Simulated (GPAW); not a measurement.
# A GW chain in GPAW: TlCl (Pm-3m)

Wanted: ground state, empty states, screening and self-energy for TlCl (Pm-3m).

Program: GPAW 26.7.0. Level of theory: LDA and many-body steps on it, plane waves. Results are calculated unless marked as measured.

The database entry behind the starting cell differs from later determinations by our own check (0.1 to 0.3 % short, probably kX units), so it need not match the best structure at ambient conditions.

**1. Set-up**

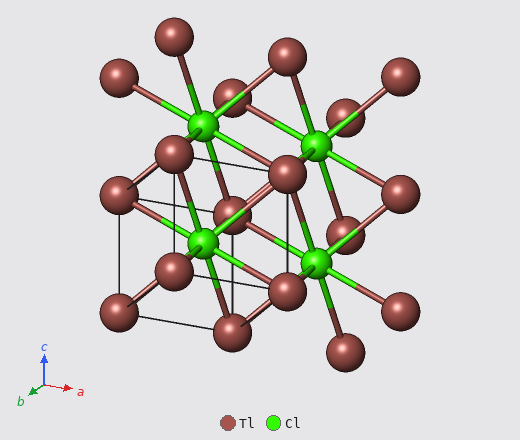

Start, viewed from a free direction; thallium brown, chlorine green. 2×1×2 cells are drawn. Some periodic images of atoms are drawn too.

The cell and positions come from the Crystallography Open Database and are kept as given unless a step says otherwise. Spin-orbit coupling is left out unless a step names it.

**2. Ground state**

This step: GPAW 26.7.0; DFT, LDA, plane waves, PAW.

The ground-state density comes first.

Contents of run.py:

```python
import json
import numpy as np
from gpaw.mpi import world
from ase import Atoms
from gpaw import GPAW, PW, FermiDirac

atoms = Atoms(['Tl', 'Cl'],
    cell=[[3.8340000000, 0.0000000000, 0.0000000000],
      [0.0000000000, 3.8340000000, 0.0000000000],
      [0.0000000000, 0.0000000000, 3.8340000000]],
    scaled_positions=[[0.0000000000, 0.0000000000, 0.0000000000],
      [0.5000000000, 0.5000000000, 0.5000000000]],
    pbc=(True, True, True))
calc = GPAW(mode=PW(450),
    xc='LDA',
    kpts={'size': (6, 6, 6), 'gamma': True},
    occupations=FermiDirac(0.001),
    nbands=-7,
    convergence={'density': 1e-6, 'bands': -3},
    maxiter=100,
    txt='gs.txt')
atoms.calc = calc
res = {'energy': atoms.get_potential_energy()}
kpts = calc.get_ibz_k_points()
res['kpts'] = kpts
res['eigenvalues'] = [calc.get_eigenvalues(kpt=k) for k in range(len(kpts))]
res['n_electrons'] = calc.get_number_of_electrons()
calc.write('gs.gpw')

if world.rank == 0:
    with open('result.json', 'w') as f:
        json.dump(res, f, default=lambda x: x.tolist())
```

Started as:

```
$ mpirun -n 4 gpaw python run.py
```

Numbers of over 12 decimals in the logs are rounded to 6 here.

The log of the run:

```text
__  _  _
 | _ |_)|_||  |
 |__||  | ||/\| - 26.7.0

Input parameters:
  mode=PW(ecut=450.000000),
  convergence={'density': 1e-06, 'bands': -3},
  kpts=MonkhorstPack(size=(6, 6, 6), gamma=True),
  maxiter=100,
  nbands=-7,
  occupations=Occupations(name='fermi-dirac', width=0.001, fixmagmom=False),
  xc=XC(name='LDA')
  [... matrices ...]
Diagonalizing LCAO Hamiltonian
Converting LCAO to pw mode
   .--------.
  /|        |
 * |        |
 | |  Cl    |
 | |        |
 | .--------.
 |/        /
 Tl-------*

Atoms  # Å, Bohr magnetons
|   | symbol |        x |        y |        z |    initial magnetic moments |
| 0 |     Tl | 0.000000 | 0.000000 | 0.000000 | ( 0.0000,  0.0000,  0.0000) |
| 1 |     Cl | 1.917000 | 1.917000 | 1.917000 | ( 0.0000,  0.0000,  0.0000) |

Unit cell  # Å
| periodic |        x |        y |        z |  lengths |    angles |
|      yes | 3.834000 | 0.000000 | 0.000000 | 3.834000 | 90.000000 |
|      yes | 0.000000 | 3.834000 | 0.000000 | 3.834000 | 90.000000 |
|      yes | 0.000000 | 0.000000 | 3.834000 | 3.834000 | 90.000000 |

Number of symmetries: 48
Symmetry operations  # r_c * U_cc + t_c -> r_c
|    | kind |            matrix            |
|  0 |  E   |  1, 0, 0,  0, 1, 0,  0, 0, 1 |
|  1 |  σ   |  1, 0, 0,  0, 1, 0,  0, 0,-1 |
|  2 |  σ   |  1, 0, 0,  0, 0, 1,  0, 1, 0 |
|  3 |  C4  |  1, 0, 0,  0, 0, 1,  0,-1, 0 |
|  4 |  C4  |  1, 0, 0,  0, 0,-1,  0, 1, 0 |
|  5 |  σ   |  1, 0, 0,  0, 0,-1,  0,-1, 0 |
|  6 |  σ   |  1, 0, 0,  0,-1, 0,  0, 0, 1 |
|  7 |  C2  |  1, 0, 0,  0,-1, 0,  0, 0,-1 |
|  8 |  σ   |  0, 1, 0,  1, 0, 0,  0, 0, 1 |
|  9 |  C2  |  0, 1, 0,  1, 0, 0,  0, 0,-1 |
| 10 |  C3  |  0, 1, 0,  0, 0, 1,  1, 0, 0 |
| 11 |  S6  |  0, 1, 0,  0, 0, 1, -1, 0, 0 |
| 12 |  S6  |  0, 1, 0,  0, 0,-1,  1, 0, 0 |
| 13 |  C3  |  0, 1, 0,  0, 0,-1, -1, 0, 0 |
| 14 |  C4  |  0, 1, 0, -1, 0, 0,  0, 0, 1 |
| 15 |  S4  |  0, 1, 0, -1, 0, 0,  0, 0,-1 |
| 16 |  C3  |  0, 0, 1,  1, 0, 0,  0, 1, 0 |
| 17 |  S6  |  0, 0, 1,  1, 0, 0,  0,-1, 0 |
| 18 |  σ   |  0, 0, 1,  0, 1, 0,  1, 0, 0 |
| 19 |  C4  |  0, 0, 1,  0, 1, 0, -1, 0, 0 |
| 20 |  C2  |  0, 0, 1,  0,-1, 0,  1, 0, 0 |
| 21 |  S4  |  0, 0, 1,  0,-1, 0, -1, 0, 0 |
| 22 |  S6  |  0, 0, 1, -1, 0, 0,  0, 1, 0 |
| 23 |  C3  |  0, 0, 1, -1, 0, 0,  0,-1, 0 |
| 24 |  S6  |  0, 0,-1,  1, 0, 0,  0, 1, 0 |
| 25 |  C3  |  0, 0,-1,  1, 0, 0,  0,-1, 0 |
| 26 |  C4  |  0, 0,-1,  0, 1, 0,  1, 0, 0 |
| 27 |  σ   |  0, 0,-1,  0, 1, 0, -1, 0, 0 |
| 28 |  S4  |  0, 0,-1,  0,-1, 0,  1, 0, 0 |
| 29 |  C2  |  0, 0,-1,  0,-1, 0, -1, 0, 0 |
| 30 |  C3  |  0, 0,-1, -1, 0, 0,  0, 1, 0 |
| 31 |  S6  |  0, 0,-1, -1, 0, 0,  0,-1, 0 |
| 32 |  C4  |  0,-1, 0,  1, 0, 0,  0, 0, 1 |
| 33 |  S4  |  0,-1, 0,  1, 0, 0,  0, 0,-1 |
| 34 |  S6  |  0,-1, 0,  0, 0, 1,  1, 0, 0 |
| 35 |  C3  |  0,-1, 0,  0, 0, 1, -1, 0, 0 |
| 36 |  C3  |  0,-1, 0,  0, 0,-1,  1, 0, 0 |
| 37 |  S6  |  0,-1, 0,  0, 0,-1, -1, 0, 0 |
| 38 |  σ   |  0,-1, 0, -1, 0, 0,  0, 0, 1 |
| 39 |  C2  |  0,-1, 0, -1, 0, 0,  0, 0,-1 |
| 40 |  σ   | -1, 0, 0,  0, 1, 0,  0, 0, 1 |
| 41 |  C2  | -1, 0, 0,  0, 1, 0,  0, 0,-1 |
| 42 |  C2  | -1, 0, 0,  0, 0, 1,  0, 1, 0 |
| 43 |  S4  | -1, 0, 0,  0, 0, 1,  0,-1, 0 |
| 44 |  S4  | -1, 0, 0,  0, 0,-1,  0, 1, 0 |
| 45 |  C2  | -1, 0, 0,  0, 0,-1,  0,-1, 0 |
| 46 |  C2  | -1, 0, 0,  0,-1, 0,  0, 0, 1 |
| 47 |  i   | -1, 0, 0,  0,-1, 0,  0, 0,-1 |

BZ-sampling:
  Number of BZ points: 216
  Number of IBZ points: 20

  Monkhorst-Pack size: [6, 6, 6]
  Monkhorst-Pack shift: [0.083333, 0.083333, 0.083333]

K-points  # in reciprocal-cell coordinates
|     |                                coordinates |     weight |
|   0 | (  0.00000000,   0.00000000,   0.00000000) | 0.00462963 |
|   1 | (  0.16666667,   0.00000000,   0.00000000) | 0.02777778 |
|   2 | (  0.16666667,   0.16666667,   0.00000000) | 0.05555556 |
|   3 | (  0.16666667,   0.16666667,   0.16666667) | 0.03703704 |
|   4 | (  0.33333333,   0.00000000,   0.00000000) | 0.02777778 |
|   5 | (  0.33333333,   0.16666667,   0.00000000) | 0.11111111 |
|   6 | (  0.33333333,   0.16666667,   0.16666667) | 0.11111111 |
|   7 | (  0.33333333,   0.33333333,   0.00000000) | 0.05555556 |
|   8 | (  0.33333333,   0.33333333,   0.16666667) | 0.11111111 |
|   9 | (  0.33333333,   0.33333333,   0.33333333) | 0.03703704 |
| ... |                                            |            |
|  19 | (  0.50000000,   0.50000000,   0.50000000) | 0.00462963 |

Plane wave coefficients: 1233
Cutoff: 450.000000 eV

Spin-components: 1 (collinear spins)
Bands:           17
Projectors:      11
Spin-degeneracy: 2
Datatype:        complex128

  Storage: CPU
  Wave functions: 6_598_720 bytes (1_649_680 per core)
  Projectors: 8_539_520 bytes (2_134_880 per core)
  [... matrices ...]
Parallelization:
  kpt:    4
  domain: 1
  band:   1

Density:
  Valence electrons: 20.0
  Components: 1
  Grid points: [20 20 20]
  Charge: 0.0  # |e|

Potential:
  Grid points: [20 20 20]

species:
  Tl:
    name:    Thallium
    Z:       81.0
    valence: 13
    core:    68
    charge:  0.0  # [|e|]
    compensation charges:
      type: gauss
      rc: 0.38  # [Å]
      lmax: 2
    cutoffs:
      filter: 2.11  # [Å]
      core: 2.55  # [Å]
    projectors
    | kind |    occ | energy [eV] | rcut [Å] |
    |   6s |  2.000 |      -9.777 |    1.212 |
    |   6p |  1.000 |      -2.584 |    1.270 |
    |   5d | 10.000 |     -15.654 |    1.191 |
    |    s |        |      17.435 |    1.212 |
    |    p |        |      24.627 |    1.270 |
    |    d |        |      11.557 |    1.191 |

    Using partial waves for Tl as LCAO basis

  Cl:
    name:    Chlorine
    Z:       17.0
    valence: 7
    core:    10
    charge:  0.0  # [|e|]
    compensation charges:
      type: gauss
      rc: 0.25  # [Å]
      lmax: 2
    cutoffs:
      filter: 1.40  # [Å]
      core: 1.49  # [Å]
    projectors
    | kind |    occ | energy [eV] | rcut [Å] |
    |   3s |  2.000 |     -20.688 |    0.794 |
    |   3p |  5.000 |      -8.701 |    0.794 |
    |    s |        |       6.523 |    0.794 |
    |    p |        |      18.511 |    0.794 |
    |    d |        |       0.000 |    0.794 |

    Using partial waves for Cl as LCAO basis

Reference energy: -562266.967151  # eV

eigensolver:
  PPCG
  Converge bands: -3
  niter=2

density mixing:
  MSR1-Mixer
  Pratt-step length: 0.05
  Maximum mixing coefficient: 0.75
  Old densities: 10
  SVD Regularization: 0.005
  Good broyden scale: 1.0
  Trust region scale: 1.0
  Backstep threshold: 4.0
  History deletion threshold: 6.0
  Fourier metric: weight=20.0, sigma=0.015

occupation numbers:
  Fermi-Dirac:
    width: 0.0010  # eV

poisson solver:
  ecut: 3600.000000  # eV

xc functional:
  name: None

Initialization done in: 0.805 s

convergence criteria:
- Maximum integral of absolute [dens]ity change: 1e-06 electrons / valence electron
- Maximum [total energy] change in last 3 cyles: 0.0005 eV / valence electron
- Maximum integral of absolute [eigenst]ate change: 4e-08 eV^2 / valence electron
maximum number of iterations: 100

SCF iterations
|iter     |     time |      energy | eigst |  dens |
|iter:   1|  |   -7.481652 | +1.46 |       |
|iter:   2|  |   -7.412318 | +0.28 | -1.34 |
|iter:   3|  |   -7.161086 | -1.03 | -1.38 |
|iter:   4|  |   -7.156240 | -2.06 | -1.89 |
|iter:   5|  |   -7.155490c| -3.76 | -2.30 |
|iter:   6|  |   -7.155495c| -5.23 | -3.22 |
|iter:   7|  |   -7.155496c| -6.57 | -3.63 |
|iter:   8|  |   -7.155496c| -7.40c| -4.76 |
|iter:   9|  |   -7.155496c| -8.03c| -5.48 |
|iter:  10|  |   -7.155496c| -8.58c| -6.07c|

Converged in 10 steps
SCF loop duration: 1.094 s (0.109 s/step)
Energy contributions relative to reference atoms: (reference = -562266.967151)
  [... matrices ...]
Energy contributions:
  Kinetic:           6.835133
  Coulomb:          -7.954184
  Zero:              0.075422
  External:          0.000000
  Xc:               -6.111867
  Entropy:          -0.000000
  Spinorbit:         0.000000
  ----------------------------
  Free energy:      -7.155496
  Extrapolated:     -7.155496

dipole moment: (-15.936046, -15.936046, -15.936046)  # |e|*Ang

Fermi level: 3.800
Eigenvalues  # (at kpt = [0.000, 0.000, 0.000])
| band index |      eig [eV] | occ [0-2] |
|          0 |       -10.739 |     2.000 |
|        ... |               |           |
|          2 |        -6.917 |     2.000 |
|          3 |        -6.671 |     2.000 |
|          4 |        -6.671 |     2.000 |
|          5 |        -6.671 |     2.000 |
|          6 |        -1.713 |     2.000 |
|          7 |         1.430 |     2.000 |
|          8 |         1.430 |     2.000 |
|          9 |         1.430 |     2.000 |
|         10 |        10.545 |     0.000 |
|         11 |        10.545 |     0.000 |
|         12 |        10.559 |     0.000 |
|         13 |        10.559 |     0.000 |
|         14 |        10.559 |     0.000 |
|         15 |        15.287 |     0.000 |
|         16 |        16.788 |     0.000 |

Gap: 1.821 eV
Transition (v -> c):
  (s=0, k=10, n=9, [0.50, 0.00, 0.00]) -> (s=0, k=10, n=10, [0.50, 0.00, 0.00])
No difference between direct/indirect transitions
# Writing to gs.gpw (mode='')
  [... matrices ...]
```

It took 3.3 s on 4 MPI ranks of Arm Neoverse V2, shared host; peak memory 0.58 GiB; 13 s of CPU time.

This step gave:

| Quantity | Value |
| --- | --- |
| total energy | -7.155 eV |
| gap | 1.821 eV |
| k of the valence top | 0.5, 0, 0 |
| k of the conduction bottom | 0.5, 0, 0 |
| least direct gap | 1.821 eV |

The gap is direct, at (0.500, 0.000, 0.000).

**3. Empty states on the mesh, 4×4×4 mesh, 137 bands**

The sums over transitions need many empty states on a uniform mesh; this step solves for them.

Contents of run.py:

```python
import json
import numpy as np
from gpaw.mpi import world
from gpaw import GPAW

calc = GPAW('gs.gpw').fixed_density(kpts={'size': (4, 4, 4), 'gamma': True},
    parallel={'domain': 1, 'band': 1},
    txt='nscf.txt')
calc.diagonalize_full_hamiltonian(nbands=137)
calc.write('full.gpw', mode='all')
res = {}
kpts = calc.get_ibz_k_points()
res['kpts'] = kpts
res['eigenvalues'] = [calc.get_eigenvalues(kpt=k) for k in range(len(kpts))]
res['n_electrons'] = calc.get_number_of_electrons()

if world.rank == 0:
    with open('result.json', 'w') as f:
        json.dump(res, f, default=lambda x: x.tolist())
```

Started as:

```
$ mpirun -n 4 gpaw python run.py
```

The log of the run:

```text
Diagonalizing LCAO Hamiltonian
Converting LCAO to pw mode
convergence criteria:
- Maximum integral of absolute [eigenst]ate change: 4e-08 eV^2 / valence electron
maximum number of iterations: 100

SCF iterations
|iter     |     time |      energy | eigst |  dens |
|iter:   1|  |             | +1.22 |       |
|iter:   2|  |             | +0.18 |       |
|iter:   3|  |             | -0.68 |       |
[...]
|iter:   9|  |             | -6.38 |       |
|iter:  10|  |             | -7.21 |       |
|iter:  11|  |             | -7.87c|       |
SCF steps: 11
  __  _  _
 | _ |_)|_||  |
 |__||  | ||/\| - 26.7.0

Input parameters:
  mode=PW(ecut=450.000000),
  convergence={'density': 1e-06, 'bands': -3},
  gpts=array([20, 20, 20]),
  kpts=MonkhorstPack(size=(4, 4, 4), gamma=True),
  maxiter=100,
  nbands=17,
  occupations=Occupations(name='fermi-dirac', width=0.001, fixmagmom=False),
  parallel={'domain': 1, 'band': 1},
  xc=XC(name='LDA')
Matrix size: 1221x1221
# Writing to full.gpw (mode='all')
  [... matrices ...]

timing:  # [seconds]
  Total: 4.642  # ━━━━━━━━━━━━━━━━━━━━━━━━━━━━━━━━━━━━━━━━━━━━━━━━━━━━━━━━━━━
```

It took 7.7 s on 4 MPI ranks; peak memory 0.99 GiB; 30 s of CPU time.

Numbers from this step:

| Property | Result |
| --- | --- |
| gap | 1.821 eV |
| k of the valence top | 0.5, 0, 0 |
| k of the conduction bottom | 0.5, 0, 0 |
| least direct gap | 1.821 eV |
| k points computed | 10 |
| lowest point of the top converged band, above the valence top | 86.0952 eV |

On this mesh the gap is 1.821 eV.

**4. Screening and self-energy, 4×4×4 mesh, 127 bands, screening to 100 eV**

G0W0 replaces the xc potential by the self-energy, built once from these orbitals. Only a window of levels is corrected, while the sums run over the empty bands that the input names.

This step: G0W0 on LDA, plane waves, PAW.

Contents of run.py:

```python
import json
import numpy as np
from gpaw.mpi import world
from gpaw.response.g0w0 import G0W0

gw = G0W0('full.gpw',
    filename='gw',
    kpts=[0, 4],
    bands=(8, 12),
    ecut=100,
    nbands=127,
    integrate_gamma='WS',
    ppa=True)
gw.calculate()
res = {mode: {k: v for k, v in r.items() if k != 'sigma_eskwn'}
       for mode, r in gw.all_results.items()}

if world.rank == 0:
    with open('result.json', 'w') as f:
        json.dump(res, f, default=lambda x: x.tolist())
```

Started as:

```
$ mpirun -n 4 gpaw python run.py
```

The log of the run:

```text
Using integrator: PointIntegrator
FrequencyGridDescriptor(from 0.000+0.000j to 0.000+27.211j eV, 2 points)
Nonperiodic BCs:  [False False False]
Using integrator: PointIntegrator
FrequencyGridDescriptor(from 0.000+0.000j to 0.000+27.211j eV, 2 points)
Nonperiodic BCs:  [False False False]
  ___  _ _ _
 |   || | | |
 | | || | | |
 |__ ||_____|
 |___|

BZ k-points: Symmetries present (total): 48

  [... matrices ...]
64 k-points: 4 x 4 x 4 Monkhorst-Pack grid + [1/8,1/8,1/8]
10 k-points in the irreducible part of the Brillouin zone
       k-points in crystal coordinates                weights
   0:     0.00000000    0.00000000    0.00000000          1/64
   1:     0.25000000    0.00000000    0.00000000          6/64
   2:     0.25000000    0.25000000    0.00000000         12/64
   3:     0.25000000    0.25000000    0.25000000          8/64
   4:     0.50000000    0.00000000    0.00000000          3/64
   5:     0.50000000    0.25000000    0.00000000         12/64
   6:     0.50000000    0.25000000    0.25000000         12/64
   7:     0.50000000    0.50000000    0.00000000          3/64
   8:     0.50000000    0.50000000    0.25000000          6/64
   9:     0.50000000    0.50000000    0.50000000          1/64

Distributing spins, k-points and bands (1 x 2 x 4) over 4 processes
Number of blocks: 1

Quasi particle states:
k-points (IBZ indices): [0, 4]
Band range: (8, 12)
  [... matrices ...]
Computational parameters:
Plane wave cut-off: 100 eV
Number of bands: 127
Coulomb cutoff: None
Broadening: 0.1 eV

fxc modes: GW
Kernel: RPA
Using Godby-Needs plasmon-pole approximation:
  Fitting energy: i*E0, E0 = 1.000 Hartree
Summing all q:

Calculating screened Coulomb potential
No Coulomb truncation
FrequencyGridDescriptor(from 0.000+0.000j to 0.000+27.211j eV, 2 points)
Removing empty qpoint cache files...

Calculating chi0 body with:
    Ground state adapter containing:
    Number of spins: 1
    Number of kpoints: 64
    Number of irreducible kpoints: 10
    Number of completely occupied states: 10
    Number of partially occupied states: 10
    Occupied states memory: 1.220703125 M / cpu

    Linear response parametrization:
    q_c: [0.0, 0.0, 0.0]
    Number of frequency points: 2
    Planewave cutoff: 100.0
    Number of bands: 127
    Number of planewaves: 123
    Broadening (eta): 1e-06
    comm.size: 4
    kncomm.size: 4
    blockcomm.size: 1

    Memory estimate of potentially large arrays:
        chi0_wGG: 0.461700 M / cpu
Integrating chi0 body.

Symmetries of q_c:
    Direct symmetries (Uq -> q): 48
    Indirect symmetries (TUq -> q): 0
In total 48 allowed symmetries.

  [... matrices ...]
10 groups of equivalent kpoints. 84.375% reduction.

Integral kind: response function
Integrating chi0 head and wings.

Symmetries of q_c:
    Direct symmetries (Uq -> q): 48
    Indirect symmetries (TUq -> q): 0
In total 48 allowed symmetries.

  [... matrices ...]
10 groups of equivalent kpoints. 84.375% reduction.

Integral kind: response function wings

Calculating chi0 body with:
    Ground state adapter containing:
    Number of spins: 1
    Number of kpoints: 64
    Number of irreducible kpoints: 10
    Number of completely occupied states: 10
    Number of partially occupied states: 10
    Occupied states memory: 1.220703125 M / cpu

[... the further q-points ...]

Results:
f:      Occupation numbers
eps:     KS-eigenvalues [eV]
vxc:     KS vxc [eV]
exx:     Exact exchange [eV]
sigma:   Self-energies [eV]
dsigma:  Self-energy derivatives
Z:       Renormalization factors
qp:      QP-energies [eV]

k-point 0 (0): (0.000, 0.000, 0.000)                GW
band       f     eps     vxc     exx   sigma  dsigma       Z      qp
                                                                   GW
   8   1.000   1.430 -15.960 -20.008   3.072  -0.299   0.770   0.678
   9   1.000   1.430 -15.960 -20.008   3.072  -0.299   0.770   0.678
  10   0.000  10.545 -10.161  -5.264  -4.149  -0.219   0.821  11.158
  11   0.000  10.545 -10.161  -5.264  -4.149  -0.219   0.821  11.158

k-point 1 (4): (0.500, 0.000, 0.000)                GW
band       f     eps     vxc     exx   sigma  dsigma       Z      qp
                                                                   GW
   8   1.000   1.886 -16.985 -20.928   3.016  -0.295   0.772   1.170
   9   1.000   2.965 -17.515 -19.813   1.679  -0.263   0.792   2.475
  10   0.000   4.786 -10.928  -7.035  -3.095  -0.208   0.828   5.447
  11   0.000   9.289 -11.798  -6.634  -3.900  -0.214   0.824  10.330
```

It took 19 s on 4 MPI ranks; peak memory 1.1 GiB.

This step gave:

```yaml
g0w0_gap_on_the_points_computed: 2.972 eV
least_direct_g0w0_gap_on_the_computed_points: 2.972 eV
z_at_the_valence_top: 0.7920
z_at_the_conduction_bottom: 0.8281
starting_gap_on_the_mesh: 1.821 eV
k_of_the_valence_top: 0.5, 0, 0
k_of_the_conduction_bottom: 0.5, 0, 0
```

The gap on the mesh goes from 1.82 eV to 2.97 eV, a correction of +1.15 eV.

Limits: finite bands, cutoff and mesh; no spin-orbit coupling; coarse k mesh. v1 is the top filled band, c1 the lowest empty one. Levels before and after the correction, in eV, zero at the valence-band top of each column:

|  | conduction bottom | valence top |
| --- | --- | --- |
| Kohn-Sham | 1.82 | 0.00 |
| G0W0 | 2.97 | 0.00 |

|  | level | energy (eV) |
| --- | --- | --- |
| Kohn-Sham | (0.5 0 0) v2 | -1.080 |
| Kohn-Sham | (0.5 0 0) v1 | 0.000 |
| Kohn-Sham | (0.5 0 0) c1 | 1.821 |
| Kohn-Sham | (0.5 0 0) c2 | 6.324 |
| G0W0 | (0.5 0 0) v2 | -1.305 |
| G0W0 | (0.5 0 0) v1 | 0.000 |
| G0W0 | (0.5 0 0) c1 | 2.972 |
| G0W0 | (0.5 0 0) c2 | 7.855 |

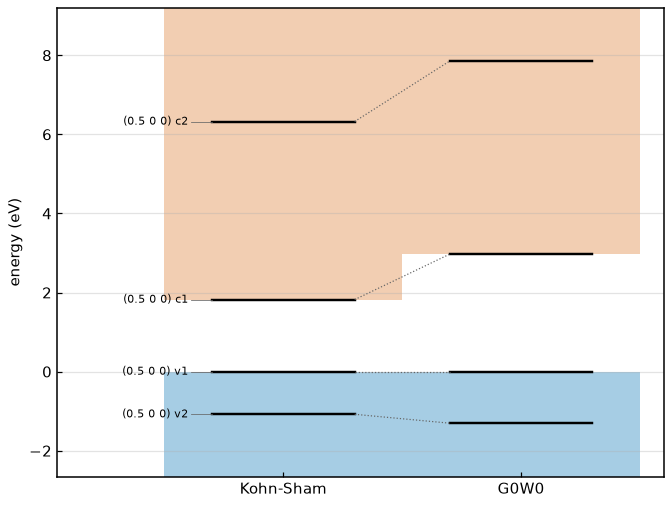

Levels before and after the correction. Shaded: valence and conduction bands.

**5. Where the time went**

Times are wall times on 4 MPI ranks of Arm Neoverse V2, shared host, good to a factor of about two.

| step | time | share | memory (GiB) |
| --- | --- | --- | --- |
| ground state | 3.3 s | 11 % | 0.58 |
| empty states on the mesh | 7.7 s | 26 % | 0.99 |
| screening and self-energy | 19 s | 63 % | 1.1 |

**6. Summary of results**

| Item | Value |
| --- | --- |
| LDA gap | 1.82 eV, direct |
| G0W0 gap on the mesh | 2.97 eV |
| GW settings | 4×4×4 mesh, 127 bands, screening to 100 eV, Godby-Needs plasmon pole |
| known limits | not at the basis limit; no spin-orbit coupling; coarse k mesh |

**Reading.** G0W0 moves the gap on the mesh from 1.82 eV to 2.97 eV (+1.15 eV), with Z of 0.79 and 0.83 at the edges. Only 2 of the mesh's irreducible points were corrected, so a valley elsewhere could overtake. The dearest step here is «screening and self-energy». Bands and cutoff are finite, so the gap is not at the basis limit. The miss can reach some tenths of an eV and take either sign; the mesh is an error of its own. These stock PAW sets were not made for GW. In the G0W0 run levels were corrected at 2 k points alone, so a gap called «on the mesh» is the least over those, and an edge elsewhere would be missed. The 4×4×4 mesh is coarse for this cell, which bears on the long-range parts of exchange and screening. Where an edge is built on 6p states of lead, bismuth or thallium, scalar-relativistic gaps usually stand too wide, by a few tenths to over one eV. The many-body steps are scalar-relativistic: spin-orbit coupling is not in them.

[Paths, hosts, dates, memory and timing lines, banners, echoed tables and standing remarks are left out of the program output.]

[Logs are printed without paths, hosts, clocks, repeated set-up lines and the standing remarks that a program may print on its own settings, such as how far it seeks lower states.]

[Runs of the session that timed out or met a known fault of the program may be left out.]

[Hosts, paths, dates, database ids (printed as entryN), source tags and the programs' standing remarks are cut or masked in the printed files.]
